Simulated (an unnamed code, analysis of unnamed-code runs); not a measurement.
# monolayer RhCl3 with a C adatom (hollow): binding, spin and levels, part 2 of 3

Question: how strongly does the C adatom (hollow) bind to monolayer RhCl3, in which spin state, and does it put states into the gap? Model: a cell of 32 host atoms with 1 C put in, with vacuum above and below.

unnamed code; plane-wave PAW DFT, PBE; supercells relaxed in a periodic cell with vacuum, the primitive cell and the final single points with the Coulomb interaction cut along the normal.

So far, gap on the k-mesh (eV): step 4 (band edges against the vacuum level) 1.65.

### 5. Relaxing the neutral defect

Level of this step: plane-wave PAW DFT, PBE, fully periodic cell with vacuum; relaxation of a defect in a monolayer at fixed charge, a uniform background where charged (unnamed code).

Atoms start from random displacements, so no symmetry is imposed. The relaxation runs in a plain periodic cell, 22 Å high against 37 Å with the cut-off, with 19 Å between the perfect sheet and its image; that is cheaper, but a defect with a dipole feels the field of its images there.

q0.relax_smeared/input.yaml reads:

```yaml
crystal:
  lattice:
    - [12.14867656, -0.00349951, 0.0]
    - [-6.07232548, 10.52222494, 0.0]
    - [0.0, 0.0, 22.0]
  atoms:
    - { symbol: Rh, position: [0.34015467, 0.0068355, 0.5] }
    - { symbol: Rh, position: [0.0068355, 0.34015467, 0.5] }
    - { symbol: Cl, position: [-0.0035335, 0.4964665, 0.55948187] }
    - { symbol: Cl, position: [0.17350068, 0.35056387, 0.55952013] }
    - { symbol: Cl, position: [0.35056387, 0.17350068, 0.55952013] }
    - { symbol: Cl, position: [0.35052367, 0.35052367, 0.44051813] }
    - { symbol: Cl, position: [0.49642629, 0.17348948, 0.44047987] }
    - { symbol: Cl, position: [0.17348948, 0.49642629, 0.44047987] }
    - { symbol: Rh, position: [0.34015467, 0.5068355, 0.5] }
    - { symbol: Rh, position: [0.0068355, 0.84015467, 0.5] }
    - { symbol: Cl, position: [-0.0035335, 0.9964665, 0.55948187] }
    - { symbol: Cl, position: [0.17350068, 0.85056387, 0.55952013] }
    - { symbol: Cl, position: [0.35056387, 0.67350068, 0.55952013] }
    - { symbol: Cl, position: [0.35052367, 0.85052367, 0.44051813] }
    - { symbol: Cl, position: [0.49642629, 0.67348948, 0.44047987] }
    - { symbol: Cl, position: [0.17348948, 0.99642629, 0.44047987] }
    - { symbol: Rh, position: [0.84015467, 0.0068355, 0.5] }
    - { symbol: Rh, position: [0.5068355, 0.34015467, 0.5] }
    - { symbol: Cl, position: [0.4964665, 0.4964665, 0.55948187] }
    - { symbol: Cl, position: [0.67350068, 0.35056387, 0.55952013] }
    - { symbol: Cl, position: [0.85056387, 0.17350068, 0.55952013] }
    - { symbol: Cl, position: [0.85052367, 0.35052367, 0.44051813] }
    - { symbol: Cl, position: [0.99642629, 0.17348948, 0.44047987] }
    - { symbol: Cl, position: [0.67348948, 0.49642629, 0.44047987] }
    - { symbol: Rh, position: [0.84015467, 0.5068355, 0.5] }
    - { symbol: Rh, position: [0.5068355, 0.84015467, 0.5] }
    - { symbol: Cl, position: [0.4964665, 0.9964665, 0.55948187] }
    - { symbol: Cl, position: [0.67350068, 0.85056387, 0.55952013] }
    - { symbol: Cl, position: [0.85056387, 0.67350068, 0.55952013] }
    - { symbol: Cl, position: [0.85052367, 0.85052367, 0.44051813] }
    - { symbol: Cl, position: [0.99642629, 0.67348948, 0.44047987] }
    - { symbol: Cl, position: [0.67348948, 0.99642629, 0.44047987] }
    - { symbol: C, position: [0.333333, 0.333333, 0.60986982] }
basis:
  ecutwfc: 420
  xc_grid: 2
hamiltonian:
  xc: pbe
kpoints:
  mp_grid: { grid: [1, 1, 1] }
scf:
  occupations: { method: fermi_dirac, width: 0.01 }
  max_iter: 60
output:
  forces: true
relax:
  f_tol: 0.03
  max_steps: 80
  random_displacement: { amplitude: 0.05, seed: 642 }
```

On the command line:

```sh
$ dft run input.yaml --threads 4 --pin off --max-ram 15073MiB --backend cpu --events-out ev --progress --plain --runs-dir out
```

Numbers of over 12 decimals in the logs are rounded to 6 here.

The log of the run:

```text
[...]
Crystal: 33 atoms, lattice volume = 2811.817 Å³
Basis set: ecut = 420 eV, 54827 PW (Γ), exchange–correlation on 180×180×300 points (8 copies of the dense FFT grid, shifted against one another)
Bands: 187, of which v1, the nominal top of the filled ones, is band 154 counted from 1 (153 counted from 0)
Symmetry: 1 space group operations
k-points: 1
[...]
SCF iter   1: F=—  HF=-77394.628095 eV  |F-HF|=—  |Δ(HF+E_count)|=         —  Δρ=6.12e-3  dr2=1.08e0  ethr=1.77e-3  ⟨swp⟩=7.0  Hψ=834  notcnv=0  defer=12
[...]
SCF iter  13: F=-77394.519263 eV  HF=-77394.519264 eV  |F-HF|=9.43e-7  |Δ(HF+E_count)|=   2.95e-6  Δρ=1.16e-5  dr2=5.20e-6  ethr=7.31e-9  ⟨swp⟩=3.0  Hψ=524  notcnv=0
SCF 1 converged in 13 iterations: F = -77394.519263 eV  dr2 = 5.20e-6
[...]
relax step   1: F+E_penalty+E_count = -77394.51926312 eV  Δ(F+E_penalty+E_count) = +0.000e0 eV  max|allowed force component| = 1.212e0 eV/Å  Δτ_max = 0.0000 Å  (13 SCF iters, dr2 threshold 2.25e-5 eV, accepted)
[...]
relax step   2: F+E_penalty+E_count = -77395.13863398 eV  Δ(F+E_penalty+E_count) = -6.194e-1 eV  max|allowed force component| = 1.083e0 eV/Å  Δτ_max = 0.1420 Å  (13 SCF iters, dr2 threshold 9.19e-5 eV, accepted)
relax step   3: F+E_penalty+E_count = -77395.36539622 eV  Δ(F+E_penalty+E_count) = -2.268e-1 eV  max|allowed force component| = 8.308e-1 eV/Å  Δτ_max = 0.1001 Å  (12 SCF iters, dr2 threshold 7.33e-5 eV, accepted)
relax step   4: F+E_penalty+E_count = -77395.63470855 eV  Δ(F+E_penalty+E_count) = -2.693e-1 eV  max|allowed force component| = 9.656e-1 eV/Å  Δτ_max = 0.1944 Å  (11 SCF iters, dr2 threshold 1.00e-4 eV, accepted)
relax step   5: F+E_penalty+E_count = -77395.76859581 eV  Δ(F+E_penalty+E_count) = -1.339e-1 eV  max|allowed force component| = 4.146e-1 eV/Å  Δτ_max = 0.2000 Å  (9 SCF iters, dr2 threshold 1.00e-4 eV, accepted)
relax step   6: F+E_penalty+E_count = -77395.80752011 eV  Δ(F+E_penalty+E_count) = -3.892e-2 eV  max|allowed force component| = 6.800e-1 eV/Å  Δτ_max = 0.2000 Å  (11 SCF iters, dr2 threshold 3.17e-5 eV, accepted)
relax step   7: F+E_penalty+E_count = -77395.84525142 eV  Δ(F+E_penalty+E_count) = -3.773e-2 eV  max|allowed force component| = 1.410e-1 eV/Å  Δτ_max = 0.0952 Å  (10 SCF iters, dr2 threshold 8.52e-5 eV, accepted)
relax step   8: F+E_penalty+E_count = -77395.83776703 eV  Δ(F+E_penalty+E_count) = +7.484e-3 eV  max|allowed force component| = 2.439e-1 eV/Å  Δτ_max = 0.1216 Å  (14 SCF iters, dr2 threshold 1.24e-6 eV, rejected (line search))
relax step   9: F+E_penalty+E_count = -77395.85933523 eV  Δ(F+E_penalty+E_count) = -1.408e-2 eV  max|allowed force component| = 6.299e-2 eV/Å  Δτ_max = 0.0594 Å  (15 SCF iters, accepted)
relax step  10: F+E_penalty+E_count = -77395.86065793 eV  Δ(F+E_penalty+E_count) = -1.323e-3 eV  max|allowed force component| = 4.768e-2 eV/Å  Δτ_max = 0.0483 Å  (13 SCF iters, accepted)
[...]
relax step  11: F+E_penalty+E_count = -77395.86171370 eV  Δ(F+E_penalty+E_count) = -1.056e-3 eV  max|allowed force component| = 1.330e-2 eV/Å  Δτ_max = 0.0090 Å  (10 SCF iters, accepted)
SCF converged after 10 iterations
Free energy (F): -77395.861714 eV
[...]
Internal energy: -77395.861702 eV  (E = F + TS)
E sigma→0 (E₀):  -77395.861708 eV
Entropy (-TS):   -0.000011 eV (-0.000 meV/atom)
Fermi energy:    -2.622661 eV
[...]
--- Forces (eV/Å), atoms counted from 1 ---
  atom   1  Rh     0.00202739    -0.00946558     0.00203069
  atom   2  Rh     0.00224555     0.01329889    -0.00094386
  atom   3  Cl    -0.00214495     0.00030829     0.00190201
  atom   4  Cl     0.00706864    -0.01032818     0.01268915
  atom   5  Cl     0.00020814     0.00284519     0.00211053
  atom   6  Cl    -0.00129815     0.00517738     0.00134802
  atom   7  Cl    -0.00307776    -0.00039199     0.00438509
  atom   8  Cl     0.00101687    -0.00860949    -0.00341810
  atom   9  Rh     0.00118375     0.00866625    -0.01249865
  atom  10  Rh    -0.00325417    -0.00997417     0.00050832
  atom  11  Cl     0.00037479    -0.00187142    -0.00095780
  atom  12  Cl    -0.00230633     0.00244416    -0.00056614
  atom  13  Cl     0.00041638    -0.00104052    -0.00340643
  atom  14  Cl     0.00099327    -0.00291610    -0.00360870
  atom  15  Cl     0.00239340     0.00366981     0.00021663
  atom  16  Cl    -0.00107050     0.00062406    -0.00033833
  atom  17  Rh    -0.00126037    -0.00063863    -0.00118605
  atom  18  Rh     0.00597621     0.00270303    -0.00732686
  atom  19  Cl     0.00186937     0.00971732    -0.00255824
  atom  20  Cl     0.00178326    -0.00212364     0.00406887
  atom  21  Cl     0.00241502     0.00173613    -0.00089788
  atom  22  Cl     0.00259214     0.00254950     0.00165903
  atom  23  Cl    -0.00535396    -0.00110565     0.00116150
  atom  24  Cl     0.00271258    -0.00067362    -0.00347055
  atom  25  Rh    -0.00363114     0.00480351    -0.00553894
  atom  26  Rh    -0.00395900     0.00037667    -0.00152088
  atom  27  Cl    -0.00220267    -0.00108572     0.00616837
  atom  28  Cl    -0.00109730     0.00025259     0.00290669
  atom  29  Cl    -0.00067839    -0.00164430     0.00350266
  atom  30  Cl     0.00289295    -0.00120174    -0.00078299
  atom  31  Cl     0.00111773     0.00124185    -0.00234000
  atom  32  Cl    -0.00106550    -0.00140809     0.00409742
  atom  33  C     -0.00686817    -0.00596460     0.00252282
  max |Σ_I F_I| component: 8.26e-5 eV/Å
--- Relaxed structure (11 steps of the walk, 10 accepted, 0 SCFs on fresh bases) ---
  F+E_penalty+E_count = -77395.86171370 eV   max|allowed force component| = 1.330e-2 eV/Å
  atoms:
    - { symbol: Rh, position: [0.339810, 0.004976, 0.495343] }
    - { symbol: Rh, position: [0.000838, 0.332005, 0.495714] }
    - { symbol: Cl, position: [-0.008383, 0.486572, 0.557143] }
    - { symbol: Cl, position: [0.213306, 0.383916, 0.583666] }
    - { symbol: Cl, position: [0.346394, 0.165731, 0.558740] }
    - { symbol: Cl, position: [0.346967, 0.353637, 0.445714] }
    - { symbol: Cl, position: [0.492306, 0.176139, 0.437598] }
    - { symbol: Cl, position: [0.168282, 0.489216, 0.441929] }
    - { symbol: Rh, position: [0.339895, 0.517371, 0.500130] }
    - { symbol: Rh, position: [0.006974, 0.836372, 0.498524] }
    - { symbol: Cl, position: [-0.003560, 0.993027, 0.557705] }
    - { symbol: Cl, position: [0.175603, 0.847206, 0.556221] }
    - { symbol: Cl, position: [0.349347, 0.686791, 0.555130] }
    - { symbol: Cl, position: [0.355322, 0.854011, 0.432775] }
    - { symbol: Cl, position: [0.489855, 0.671065, 0.435758] }
    - { symbol: Cl, position: [0.170469, 0.991654, 0.437421] }
    - { symbol: Rh, position: [0.841106, 0.001976, 0.496937] }
    - { symbol: Rh, position: [0.503746, 0.340072, 0.502731] }
    - { symbol: Cl, position: [0.477765, 0.477782, 0.577513] }
    - { symbol: Cl, position: [0.671308, 0.347489, 0.560158] }
    - { symbol: Cl, position: [0.850197, 0.166819, 0.556828] }
    - { symbol: Cl, position: [0.836978, 0.349382, 0.437026] }
    - { symbol: Cl, position: [0.999446, 0.168637, 0.438555] }
    - { symbol: Cl, position: [0.668148, 0.503522, 0.445558] }
    - { symbol: Rh, position: [0.836517, 0.504088, 0.500018] }
    - { symbol: Rh, position: [0.509254, 0.843916, 0.493919] }
    - { symbol: Cl, position: [0.502610, 1.001939, 0.552367] }
    - { symbol: Cl, position: [0.670597, 0.846541, 0.555306] }
    - { symbol: Cl, position: [0.854630, 0.672513, 0.561210] }
    - { symbol: Cl, position: [0.850023, 0.844223, 0.438395] }
    - { symbol: Cl, position: [0.993680, 0.668337, 0.439630] }
    - { symbol: Cl, position: [0.678945, 0.994918, 0.434682] }
    - { symbol: C, position: [0.341381, 0.373759, 0.623062] }
```

Wall time 2.6 min (4 threads of Arm Neoverse V1, shared host); peak memory 2.3 GiB; 9.8 min of CPU time.

In the next tables energies count from the displaced start, and moves from the positions in the input.

Step by step:

| step | energy less that of the first step (eV) | largest force component (eV/Å) |
| --- | --- | --- |
| 1 | 0.0000 | 1.2123 |
| 2 | -0.6194 | 1.0829 |
| 3 | -0.8461 | 0.8308 |
| 4 | -1.1154 | 0.9656 |
| 5 | -1.2493 | 0.4146 |
| 6 | -1.2883 | 0.6800 |
| 7 | -1.3260 | 0.1410 |
| 8 | -1.3185 | 0.2439 |
| 9 | -1.3401 | 0.0630 |
| 10 | -1.3414 | 0.0477 |
| 11 | -1.3425 | 0.0133 |

Relaxation step 8 was tried and not accepted.

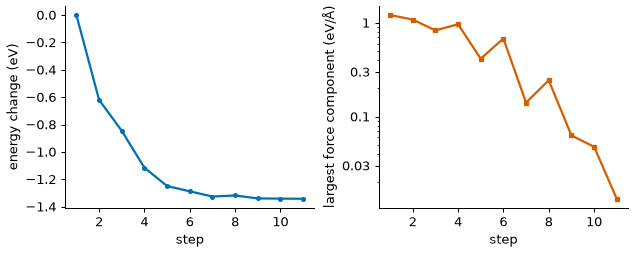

Energy and largest force along the relaxation.

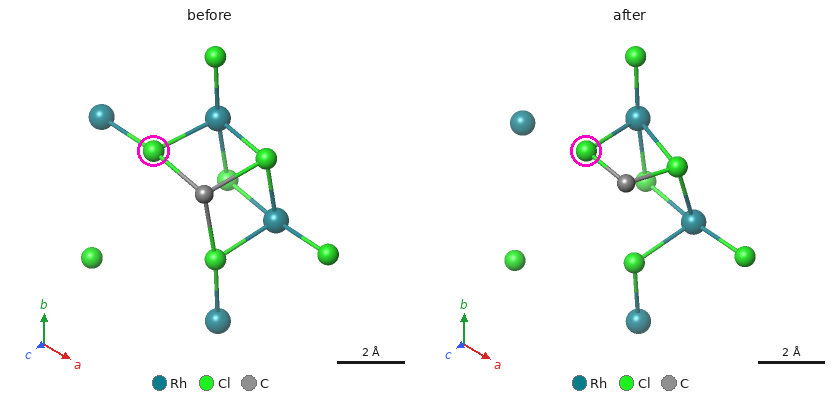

Before and after: the atoms that start within 5 Å of the centre. Cl4, which moves most, is ringed if it is among them. Bonds to atoms that aren't drawn are left out.

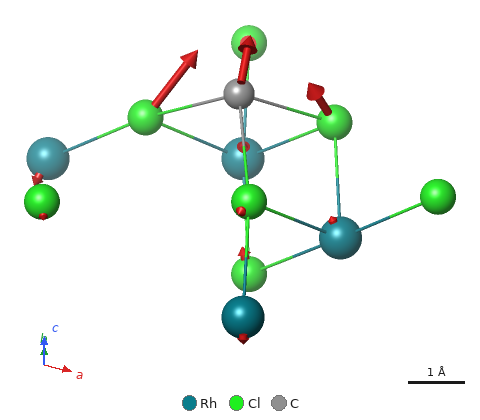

Displacements in the relaxation from the typed sites near the centre, exaggerated, the mean shift taken out; the longest in the cell stands for 0.70 Å. Bonds to atoms that aren't drawn are left out.

The atoms that moved most (Å, from the sites as typed, ahead of the random displacement, the mean shift of all atoms taken out):

| atom | dx | dy | dz | length |
| --- | --- | --- | --- | --- |
| Cl4 | 0.289 | 0.347 | 0.536 | 0.701 |
| C33 | -0.140 | 0.422 | 0.295 | 0.533 |
| Cl19 | -0.106 | -0.200 | 0.401 | 0.460 |
| Cl13 | -0.088 | 0.137 | -0.092 | 0.187 |
| Cl14 | 0.045 | 0.033 | -0.166 | 0.175 |
| Cl24 | -0.100 | 0.071 | 0.116 | 0.169 |
| Cl27 | 0.049 | 0.054 | -0.152 | 0.169 |
| Cl22 | -0.150 | -0.015 | -0.073 | 0.167 |

Final coordinates:

```xyz
33
Lattice="12.1487 -0.0035 0.0000 -6.0723 10.5222 0.0000 0.0000 0.0000 22.0000" Properties=species:S:1:pos:R:3
Rh    4.0980    0.0512   10.8975
Rh   -2.0059    3.4934   10.9057
Cl   -3.0565    5.1198   12.2572
Cl    0.2601    4.0389   12.8407
Cl    3.2019    1.7426   12.2923
Cl    2.0678    3.7198    9.8057
Cl    4.9113    1.8517    9.6272
Cl   -0.9263    5.1470    9.7224
Rh    0.9876    5.4427   11.0029
Rh   -4.9940    8.8005   10.9675
Cl   -6.0732   10.4489   12.2695
Cl   -3.0112    8.9139   12.2369
Cl    0.0737    7.2254   12.2129
Cl   -0.8691    8.9849    9.5210
Cl    1.8762    7.0594    9.5867
Cl   -3.9507   10.4338    9.6233
Rh   10.2063    0.0178   10.9326
Rh    4.0548    3.5766   11.0601
Cl    2.9030    5.0257   12.7053
Cl    6.0454    3.6540   12.3235
Cl    9.3158    1.7523   12.2502
Cl    8.0466    3.6733    9.6146
Cl   11.1179    1.7709    9.6482
Cl    5.0596    5.2958    9.8023
Rh    7.1016    5.3012   11.0004
Rh    1.0622    8.8781   10.8662
Cl    0.0219   10.5409   12.1521
Cl    3.0064    8.9051   12.2167
Cl    6.2989    7.0733   12.3466
Cl    5.2003    8.8801    9.6447
Cl    8.0135    7.0289    9.6719
Cl    2.2068   10.4664    9.5630
C     1.8777    3.9316   13.7074
```

With the common shift of the atoms taken out, the largest displacement is 0.70 Å, and the sheet with its defect is 1.57 Å thicker than the perfect one.

The adatom ends 0.87 Å above the sheet's highest atom, with Cl19 at 1.80 Å, Cl4 at 1.84 Å, Cl5 at 2.92 Å and Rh9 at 3.22 Å nearest.

(Continued in part 3 of 3.)

[Logs are printed without paths, hosts, clocks, repeated set-up lines and the standing remarks that a program may print on its own settings, such as how far it seeks lower states.]

[Hosts, paths, dates, database ids (printed as entryN), source tags and the programs' standing remarks are cut or masked in the printed files.]

[Maps of the electrostatic potential energy from the unnamed code leave out the sawtooth potential of an applied field or a dipole correction, so their vacuum need not be flat.]
